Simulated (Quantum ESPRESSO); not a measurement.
# Monolayer T-TaSe2: surface electronic structure, part 4 of 7

Wanted: the bands by layer, the work function or ionisation potential, and valence spectra of monolayer T-TaSe2. The plain 1×1 cell leaves out the charge-density wave that the real sheet forms. Spin–orbit coupling is left out of the bands unless a step names it.

Quantum ESPRESSO 7.5; DFT, PBEsol, plane waves, ultrasoft GBRV pseudopotentials, scalar-relativistic.

So far, work function, upper face (eV): step 5 (planar potential and vacuum level) 4.70.

## Step 6: Bands by layer

The bands are solved at chosen points on the fixed potential, and their plane-wave coefficients give each state's share by layer.

Input file bands.in:

```
&control
  calculation = 'bands'
  prefix = 'pes'
  outdir = './tmp'
  pseudo_dir = './pp'
  verbosity = 'high'
/
&system
  ibrav = 0
  nat = 3
  ntyp = 2
  ecutwfc = 40.0
  ecutrho = 200.0
  occupations = 'smearing'
  nbnd = 21
  smearing = 'fd'
  degauss = 0.00367
  nspin = 2
  starting_magnetization(2) = -0.046
/
&electrons
  conv_thr = 3e-09
  mixing_beta = 0.3
  electron_maxstep = 120
  mixing_mode = 'local-TF'
  diago_full_acc = .true.
/
ATOMIC_SPECIES
Se 78.9710 se_pbesol_v1.uspp.F.UPF
Ta 180.9479 ta_pbesol_v1.uspp.F.UPF
CELL_PARAMETERS angstrom
 3.492970690 0.000000000 0.000000000
 -1.746485350 3.024999940 0.000000000
 0.000000000 0.000000000 18.269612950
ATOMIC_POSITIONS crystal
Se 0.666666670 0.333333330 0.588869380
Ta 0.000000000 0.000000000 0.500002330
Se 0.333333330 0.666666670 0.411138310
K_POINTS crystal
48
 0.33333333 0.33333333 0.00000000 1
 0.31666667 0.31666667 0.00000000 1
 0.30000000 0.30000000 0.00000000 1
 0.28333333 0.28333333 0.00000000 1
 0.26666667 0.26666667 0.00000000 1
 0.25000000 0.25000000 0.00000000 1
 ! [... 40 more points ...]
 0.36666667 0.26666667 0.00000000 1
 0.35000000 0.30000000 0.00000000 1
```

Command:

```
> OMP_NUM_THREADS=1 mpirun -n 8 pw.x -nk 8 -in bands.in > bands.out
```

The program printed:

```text
[banner, memory and clock lines left out]
Program PWSCF v.7.5 starts

          URL

     Atomic positions and unit cell read from directory:
     ./tmp/pes.save/

     Message from routine setup:
     using ibrav=0 with symmetry is DISCOURAGED, use correct ibrav instead

     G-vector sticks info

     bravais-lattice index     =            0
     lattice parameter (alat)  =       6.6008  a.u.
     unit-cell volume          =    1302.7055 (a.u.)^3
     number of atoms/cell      =            3
     number of atomic types    =            2
     number of electrons       =        25.00
     number of Kohn-Sham states=           21
     kinetic-energy cutoff     =      40.0000  Ry
     charge density cutoff     =     200.0000  Ry
     Exchange-correlation= SLA  PW   PSX  PSC
                           (   1   4  10   8   0   0   0)

     celldm(1)=   6.600758  celldm(2)=   0.000000  celldm(3)=   0.000000
     celldm(4)=   0.000000  celldm(5)=   0.000000  celldm(6)=   0.000000

     crystal axes: (cart. coord. in units of alat)
               a(1) = (   1.000000   0.000000   0.000000 )
               a(2) = (  -0.500000   0.866025   0.000000 )
               a(3) = (   0.000000   0.000000   5.230394 )

     reciprocal axes: (cart. coord. in units 2 pi/alat)
               b(1) = (  1.000000  0.577351 -0.000000 )
               b(2) = (  0.000000  1.154701  0.000000 )
               b(3) = (  0.000000 -0.000000  0.191190 )

     PseudoPot. # 1 for Se read from file:
     ./pp/se_pbesol_v1.uspp.F.UPF
     Pseudo is Ultrasoft + core correction, Zval =  6.0
     Generated by new atomic code, or converted to UPF format
     Using radial grid of  877 points,  6 beta functions with:
                l(1) =   0
                l(2) =   0
                l(3) =   1
                l(4) =   1
                l(5) =   2
                l(6) =   2
     Q(r) pseudized with  8 coefficients,  rinner =    1.300   1.300   1.300
                                                       1.300   1.300

     PseudoPot. # 2 for Ta read from file:
     ./pp/ta_pbesol_v1.uspp.F.UPF
     Pseudo is Ultrasoft + core correction, Zval = 13.0
     Generated by new atomic code, or converted to UPF format
     Using radial grid of  921 points,  7 beta functions with:
                l(1) =   0
                l(2) =   0
                l(3) =   1
                l(4) =   1
                l(5) =   2
                l(6) =   2
                l(7) =   3
     Q(r) pseudized with  6 coefficients,  rinner =    1.300   1.300   1.300
                                                       1.300   1.300   1.300
                                                       1.300

     atomic species   valence    mass     pseudopotential
     Se                6.00    78.97100     Se( 1.00)
     Ta               13.00   180.94790     Ta( 1.00)

     Starting magnetic structure
     atomic species   magnetization
     Se              0.000
     Ta             -0.046

     12 Sym. Ops., with inversion, found

                                    s                        frac. trans.

      isym =  1     identity

 cryst.   s( 1) = (     1          0          0      )
                  (     0          1          0      )
                  (     0          0          1      )

 cart.    s( 1) = (  1.0000000  0.0000000  0.0000000 )
                  (  0.0000000  1.0000000  0.0000000 )
                  (  0.0000000  0.0000000  1.0000000 )

      isym =  2     180 deg rotation - cart. axis [1,0,0]

 cryst.   s( 2) = (     1          0          0      )
                  (    -1         -1          0      )
                  (     0          0         -1      )

 cart.    s( 2) = (  1.0000000  0.0000000  0.0000000 )
                  (  0.0000000 -1.0000000  0.0000000 )
                  (  0.0000000  0.0000000 -1.0000000 )

      isym =  3     120 deg rotation - cryst. axis [0,0,1]

 cryst.   s( 3) = (     0          1          0      )
                  (    -1         -1          0      )
                  (     0          0          1      )

 cart.    s( 3) = ( -0.5000000 -0.8660258  0.0000000 )
                  (  0.8660250 -0.5000000  0.0000000 )
                  (  0.0000000  0.0000000  1.0000000 )

      isym =  4     120 deg rotation - cryst. axis [0,0,-1]

 cryst.   s( 4) = (    -1         -1          0      )
                  (     1          0          0      )
                  (     0          0          1      )

 cart.    s( 4) = ( -0.5000000  0.8660258  0.0000000 )
                  ( -0.8660250 -0.5000000  0.0000000 )
                  (  0.0000000  0.0000000  1.0000000 )

      isym =  5     180 deg rotation - cryst. axis [0,1,0]

 cryst.   s( 5) = (    -1         -1          0      )
[...]
cart.    s( 5) = ( -0.5000000 -0.8660258  0.0000000 )
[...]
isym =  6     180 deg rotation - cryst. axis [1,1,0]

 cryst.   s( 6) = (     0          1          0      )
[...]
cart.    s( 6) = ( -0.5000000  0.8660258  0.0000000 )
[...]
isym =  7     inversion

 cryst.   s( 7) = (    -1          0          0      )
[...]
cart.    s( 7) = ( -1.0000000 -0.0000000  0.0000000 )
[...]
isym =  8     inv. 180 deg rotation - cart. axis [1,0,0]

 cryst.   s( 8) = (    -1          0          0      )
[...]
cart.    s( 8) = ( -1.0000000 -0.0000000  0.0000000 )
[...]
isym =  9     inv. 120 deg rotation - cryst. axis [0,0,1]

 cryst.   s( 9) = (     0         -1          0      )
[...]
cart.    s( 9) = (  0.5000000  0.8660258  0.0000000 )
[...]
isym = 10     inv. 120 deg rotation - cryst. axis [0,0,-1]

 cryst.   s(10) = (     1          1          0      )
[...]
cart.    s(10) = (  0.5000000 -0.8660258  0.0000000 )
[...]
isym = 11     inv. 180 deg rotation - cryst. axis [0,1,0]

 cryst.   s(11) = (     1          1          0      )
                  (     0         -1          0      )
                  (     0          0          1      )

 cart.    s(11) = (  0.5000000  0.8660258  0.0000000 )
                  (  0.8660250 -0.5000000  0.0000000 )
                  (  0.0000000  0.0000000  1.0000000 )

      isym = 12     inv. 180 deg rotation - cryst. axis [1,1,0]

 cryst.   s(12) = (     0         -1          0      )
                  (    -1          0          0      )
                  (     0          0          1      )

 cart.    s(12) = (  0.5000000 -0.8660258  0.0000000 )
                  ( -0.8660250 -0.5000000  0.0000000 )
                  (  0.0000000  0.0000000  1.0000000 )

[...]
k(   13) = (   0.1333333   0.2309402   0.0000000), wk =   0.0208333
        k(   14) = (   0.1166667   0.2020727   0.0000000), wk =   0.0208333
        k(   15) = (   0.1000000   0.1732052   0.0000000), wk =   0.0208333
        k(   16) = (   0.0833333   0.1443376   0.0000000), wk =   0.0208333
[...]
cryst. coord.
[...]
k(   41) = (   0.4666667   0.0666667   0.0000000), wk =   0.0208333
        k(   42) = (   0.4500000   0.1000000   0.0000000), wk =   0.0208333
        k(   43) = (   0.4333333   0.1333333   0.0000000), wk =   0.0208333
        k(   44) = (   0.4166667   0.1666667   0.0000000), wk =   0.0208333
        k(   45) = (   0.4000000   0.2000000   0.0000000), wk =   0.0208333
        k(   46) = (   0.3833333   0.2333333   0.0000000), wk =   0.0208333
        k(   47) = (   0.3666667   0.2666667   0.0000000), wk =   0.0208333
        k(   48) = (   0.3500000   0.3000000   0.0000000), wk =   0.0208333

     Dense  grid:    62273 G-vectors     FFT dimensions: (  30,  30, 160)

     Smooth grid:    44485 G-vectors     FFT dimensions: (  27,  27, 144)

     Dynamical RAM for                 wfc:       1.78 MB

     Dynamical RAM for     wfc (w. buffer):       1.78 MB

     Dynamical RAM for           str. fact:       1.90 MB

     Dynamical RAM for           local pot:       0.00 MB

     Dynamical RAM for          nlocal pot:       5.18 MB

     Dynamical RAM for                qrad:       4.24 MB

     Dynamical RAM for          rho,v,vnew:      12.29 MB

     Dynamical RAM for           G-vectors:       3.90 MB

     Dynamical RAM for          h,s,v(r/c):       0.08 MB

     Dynamical RAM for          <psi|beta>:       0.02 MB

     Dynamical RAM for                 psi:       3.57 MB

     Dynamical RAM for                hpsi:       3.57 MB

     Dynamical RAM for                spsi:       3.57 MB

     Dynamical RAM for      wfcinit/wfcrot:       3.58 MB

     Dynamical RAM for           addusdens:      43.83 MB

     Generating pointlists ...
     new r_m :   0.3057 (alat units)  2.0181 (a.u.) for type    1
     new r_m :   0.3057 (alat units)  2.0181 (a.u.) for type    2

     The potential is recalculated from file :
     ./tmp/pes.save/charge-density

     negative rho (up, down):  4.852E-02 4.852E-02
     Starting wfcs are   21 randomized atomic wfcs

     Band Structure Calculation
     Davidson diagonalization with overlap

     Computing kpt #:     1  of    12 on this pool

     Computing kpt #:     2  of    12 on this pool

     Computing kpt #:     3  of    12 on this pool

     Computing kpt #:     4  of    12 on this pool

     Computing kpt #:     5  of    12 on this pool

     Computing kpt #:     6  of    12 on this pool

     Computing kpt #:     7  of    12 on this pool

     Computing kpt #:     8  of    12 on this pool

     Computing kpt #:     9  of    12 on this pool

     Computing kpt #:    10  of    12 on this pool

     Computing kpt #:    11  of    12 on this pool

     Computing kpt #:    12  of    12 on this pool

     ethr =  1.20E-11,  avg # of iterations = 71.6

     End of band structure calculation

 ------ SPIN UP ------------

          k = 0.3333 0.5774 0.0000 (  5550 PWs)   bands (ev):

   -68.5182 -35.0858 -35.0858 -34.8903 -12.5981 -12.5881  -4.9682  -4.6475
    -4.6392  -3.0535  -3.0457  -3.0369   1.5219   1.7941   1.7951   4.2932
     4.2957   5.9979   7.8978   7.8979   8.3340

          k = 0.3167 0.5485 0.0000 (  5559 PWs)   bands (ev):

   -68.5182 -35.0946 -35.0761 -34.8905 -12.6192 -12.5783  -5.0618  -4.6472
    -4.5102  -3.1650  -3.0345  -2.9338   1.4511   1.6832   1.9892   4.0570
     4.5316   6.0129   7.7668   7.7686   8.5521

          k = 0.3000 0.5196 0.0000 (  5561 PWs)   bands (ev):

   -68.5183 -35.1014 -35.0661 -34.8910 -12.6477 -12.5863  -5.1818  -4.6433
    -4.2869  -3.2602  -3.0549  -2.8091   1.3530   1.5808   2.2189   3.8252
     4.7672   6.0526   7.5050   7.5843   8.7355

          k = 0.2833 0.4907 0.0000 (  5567 PWs)   bands (ev):

   -68.5184 -35.1057 -35.0563 -34.8920 -12.6795 -12.6191  -5.2539  -4.6353
    -4.0481  -3.3203  -3.1144  -2.6693   1.2645   1.4883   2.4228   3.6260
     4.9734   6.1123   7.2643   7.3841   8.3218

          k = 0.2667 0.4619 0.0000 (  5557 PWs)   bands (ev):

   -68.5187 -35.1076 -35.0463 -34.8933 -12.7143 -12.6777  -5.2662  -4.6264
    -3.8102  -3.3374  -3.2105  -2.5163   1.1803   1.4056   2.5731   3.4805
     5.1140   6.1912   7.0860   7.1967   7.9473

          k = 0.2500 0.4330 0.0000 (  5571 PWs)   bands (ev):

   -68.5190 -35.1070 -35.0366 -34.8950 -12.7647 -12.7486  -5.2176  -4.6176
    -3.5932  -3.3267  -3.3065  -2.3521   1.0890   1.3318   2.6586   3.3909
     5.1521   6.2887   6.9860   7.0278   7.6382

          k = 0.2333 0.4041 0.0000 (  5571 PWs)   bands (ev):

   -68.5194 -35.1034 -35.0271 -34.8972 -12.8707 -12.7887  -5.1116  -4.6068
    -3.5537  -3.3022  -3.2297  -2.1797   0.9831   1.2669   2.6951   3.3330
     5.0771   6.3956   6.8438   6.9341   7.4337

          k = 0.2167 0.3753 0.0000 (  5567 PWs)   bands (ev):

   -68.5199 -35.0972 -35.0180 -34.8998 -12.9969 -12.8288  -4.9573  -4.5893
    -3.7036  -3.1216  -3.1085  -2.0031   0.8648   1.2116   2.6970   3.2884
     4.9136   6.4322   6.6912   6.8509   7.2984

          k = 0.2000 0.3464 0.0000 (  5575 PWs)   bands (ev):

[...]
4.6963   6.2306   6.6854   6.7609   7.1257

          k = 0.1833 0.3175 0.0000 (  5553 PWs)   bands (ev):

[...]
4.4526   5.9652   6.4570   6.8433   6.9670

          k = 0.1667 0.2887 0.0000 (  5557 PWs)   bands (ev):

[...]
4.2014   5.7039   6.2035   6.6414   7.0882

          k = 0.1500 0.2598 0.0000 (  5559 PWs)   bands (ev):

[...]
3.9599   5.4584   5.9496   6.4076   7.2272

          k = 0.1333 0.2309 0.0000 (  5569 PWs)   bands (ev):

[...]
3.7469   5.2319   5.7086   6.1791   7.3171

          k = 0.1167 0.2021 0.0000 (  5583 PWs)   bands (ev):

[...]
3.7912   5.0251   5.4873   5.9578   7.3183

          k = 0.1000 0.1732 0.0000 (  5595 PWs)   bands (ev):

[...]
3.9245   4.8372   5.2896   5.7423   7.1691

          k = 0.0833 0.1443 0.0000 (  5609 PWs)   bands (ev):

[...]
4.0456   4.6659   5.1173   5.5316   6.8550

[...]
------ SPIN DOWN ----------

[...]
k = 0.4667 0.3464 0.0000 (  5546 PWs)   bands (ev):

[...]
4.4663   5.1985   5.8898   7.2742   8.1697

          k = 0.4500 0.3753 0.0000 (  5562 PWs)   bands (ev):

[...]
4.5679   5.4495   5.9868   7.6108   8.1968

          k = 0.4333 0.4041 0.0000 (  5562 PWs)   bands (ev):

[...]
4.6683   5.7499   6.1000   7.9641   8.0627

          k = 0.4167 0.4330 0.0000 (  5554 PWs)   bands (ev):

[...]
4.7446   6.0894   6.1879   7.9334   8.2499

          k = 0.4000 0.4619 0.0000 (  5548 PWs)   bands (ev):

   -68.5185 -35.1196 -35.0410 -34.8921 -12.7774 -12.5244  -5.6386  -4.5433
    -3.6737  -3.2721  -3.1794  -2.5163   0.6730   2.2142   2.3157   3.7581
     4.7798   6.2050   6.4570   7.8789   8.4590

          k = 0.3833 0.4907 0.0000 (  5554 PWs)   bands (ev):

   -68.5184 -35.1123 -35.0526 -34.8915 -12.7221 -12.5367  -5.4643  -4.5773
    -3.9382  -3.2495  -3.1989  -2.6341   0.9141   2.1322   2.1422   3.7888
     4.7589   6.1500   6.8428   7.9016   8.6179

          k = 0.3667 0.5196 0.0000 (  5566 PWs)   bands (ev):

   -68.5183 -35.1040 -35.0645 -34.8910 -12.6698 -12.5521  -5.2744  -4.6075
    -4.2406  -3.2024  -3.1489  -2.7681   1.1569   1.9702   2.0277   3.9017
     4.6686   6.0716   7.2365   7.9467   8.6542

          k = 0.3500 0.5485 0.0000 (  5562 PWs)   bands (ev):

   -68.5182 -35.0952 -35.0757 -34.8906 -12.6254 -12.5705  -5.0827  -4.6302
    -4.5075  -3.1328  -3.0919  -2.9082   1.3911   1.8207   1.9116   4.0775
     4.5078   6.0158   7.6207   7.9564   8.4935

     XML data file, pseudopotentials, collected wavefunctions

                                        0.00s GPU  (     810 calls)
```

The job ended after 42 s (8 MPI ranks of Arm Neoverse V2, shared host).

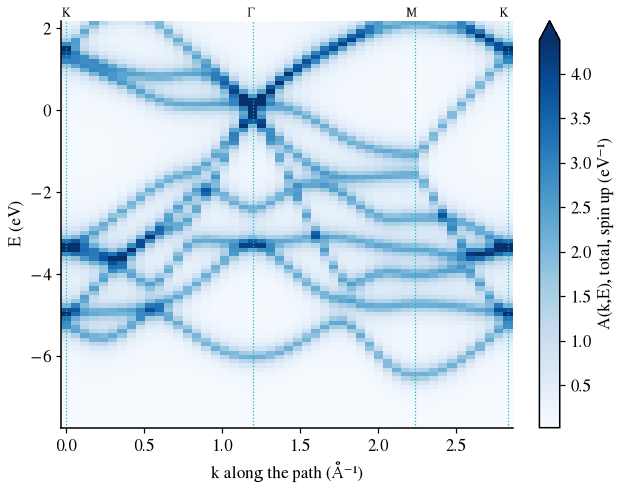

A(k,E), total, spin up over k along the path and E. Zero: Fermi level.

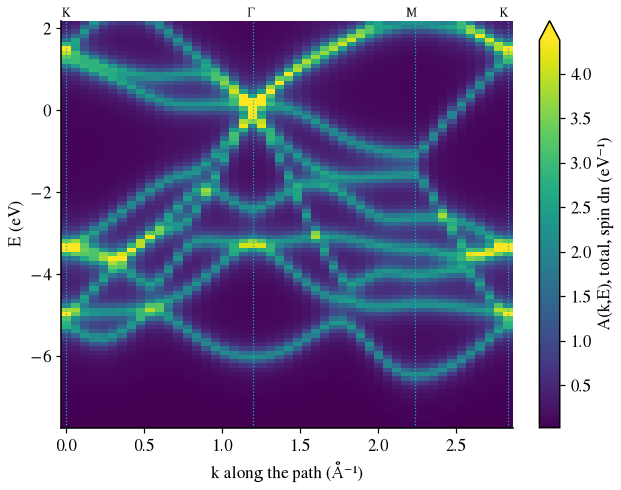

A(k,E), total, spin dn over k along the path and E. Zero: Fermi level.

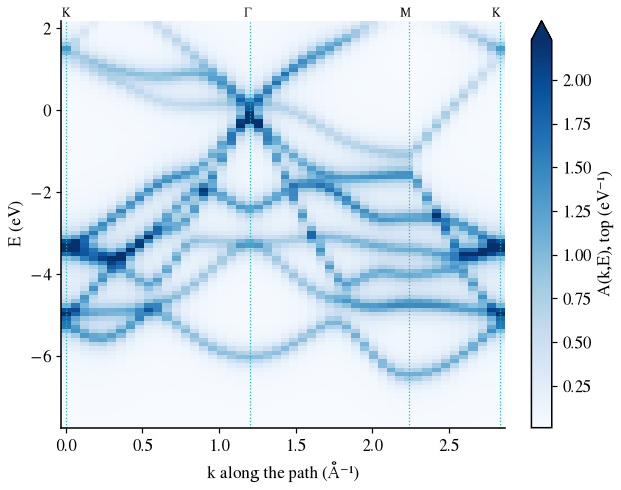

A(k,E), top over k along the path and E. Zero: Fermi level.

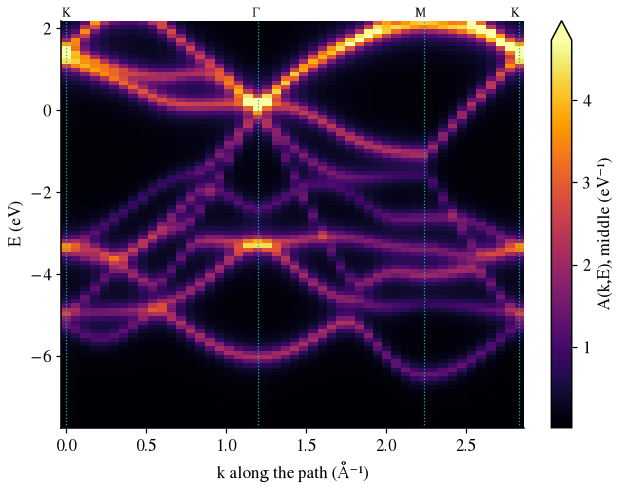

A(k,E), middle over k along the path and E. Zero: Fermi level.

Peaks of A(k,E) at the labelled points: for each region the eleven nearest the zero at most, each over 6 % of that point's highest, and the highest may be left out; weight and spread sum the levels within three half widths or 0.3 eV, so near peaks share levels. Peaks of the spectral function, the first 40 of 48 rows:

```csv
point,weight on,E (eV),A (1/eV),weight near the peak,rms spread of levels (eV)
K,total,-5.24,5.912,6,0.153
K,total,-4.96,9.336,6,0.153
K,total,-3.34,12.77,6,0.007
K,total,1.48,9.542,6,0.129
K,top,-5.24,1.7,1.635,0.154
K,top,-4.96,2.472,1.635,0.154
K,top,-3.36,3.766,1.774,0.008
K,top,1.48,1.321,0.683,0.089
K,middle,-4.96,2.719,1.61,0.142
K,middle,-3.36,3.874,1.814,0.005
K,middle,1.26,4.752,4.107,0.133
K,middle,1.48,6.15,4.107,0.133
Γ,total,-6.02,4.29,2,0
Γ,total,-3.26,8.646,4,0
Γ,total,-2.42,4.585,2,0
Γ,total,-0.14,11.25,10,0.154
Γ,total,0.12,13.48,10,0.154
Γ,top,-6.02,0.963,0.449,0
Γ,top,-3.26,1.368,0.622,0
Γ,top,-2.42,1.347,0.607,0
Γ,top,-0.16,3.399,2.112,0.156
Γ,middle,-6.02,2.167,1.012,0
Γ,middle,-3.26,4.603,2.152,0
Γ,middle,-2.42,1.136,0.454,0
Γ,middle,0.12,7.786,4.18,0.092
M,total,-6.46,4.316,2,0
M,total,-4.74,4.544,2,0
M,total,-4.02,4.751,2,0
M,total,-3.4,4.75,2,0
M,total,-2.64,4.612,2,0
M,total,-1.58,4.744,2,0
M,total,-1.08,4.686,2,0
M,total,2.1,4.626,2,0
M,top,-6.46,1.103,0.51,0
M,top,-4.74,1.526,0.685,0
M,top,-4.02,1.151,0.476,0
M,top,-3.4,1.113,0.461,0
M,top,-2.64,1.322,0.579,0
M,top,-1.58,1.544,0.682,0
M,top,-1.08,0.857,0.338,0
```

States with weight above 0.08 nearest the zero at K of the zone, within the window kept, -6.5 to 2.2 eV (levels that the program groups as degenerate share a row):

```csv
E (eV),"weight, total","weight, top","weight, middle",spin
-3.35,1.00,0.02,0.41,down
-3.35,1.00,0.02,0.41,up
-3.34,1.00,0.38,0.09,down
-3.34,1.00,0.38,0.09,up
1.22,1.00,0.04,0.80,down
1.22,1.00,0.04,0.80,up
1.49,1.00,0.20,0.63,down
1.49,1.00,0.20,0.63,up
1.49,1.00,0.10,0.63,down
1.49,1.00,0.10,0.63,up
```

States with weight above 0.08 nearest the zero at Γ of the zone, within the window kept, -6.5 to 2.2 eV (levels that the program groups as degenerate share a row):

```csv
E (eV),"weight, total","weight, top","weight, middle",spin
-3.27,2.00,0.31,1.08,down
-3.27,2.00,0.31,1.08,up
-2.41,1.00,0.30,0.23,down
-2.41,1.00,0.30,0.23,up
-0.17,2.00,0.74,0.18,down
-0.17,2.00,0.74,0.18,up
0.11,2.00,0.12,1.50,down
0.11,2.00,0.12,1.50,up
0.21,1.00,0.20,0.41,down
0.21,1.00,0.20,0.41,up
```

States with weight above 0.08 nearest the zero at M of the zone, within the window kept, -6.5 to 2.2 eV (levels that the program groups as degenerate share a row):

```csv
E (eV),"weight, total","weight, top","weight, middle",spin
-3.40,1.00,0.23,0.35,down
-3.40,1.00,0.23,0.35,up
-2.64,1.00,0.29,0.31,down
-2.64,1.00,0.29,0.31,up
-1.58,1.00,0.34,0.15,down
-1.58,1.00,0.34,0.15,up
-1.08,1.00,0.17,0.50,down
-1.08,1.00,0.17,0.50,up
2.10,1.00,0.01,0.94,down
2.10,1.00,0.01,0.94,up
```

(Continued in part 5 of 7.)

[Logs are printed without paths, hosts, clocks, repeated set-up lines and the standing remarks that a program may print on its own settings, such as how far it seeks lower states.]

[Hosts, paths, dates, database ids (printed as entryN), source tags and the programs' standing remarks are cut or masked in the printed files.]

[Maps of the electrostatic potential energy from the unnamed code leave out the sawtooth potential of an applied field or a dipole correction, so their vacuum need not be flat; work functions include it.]
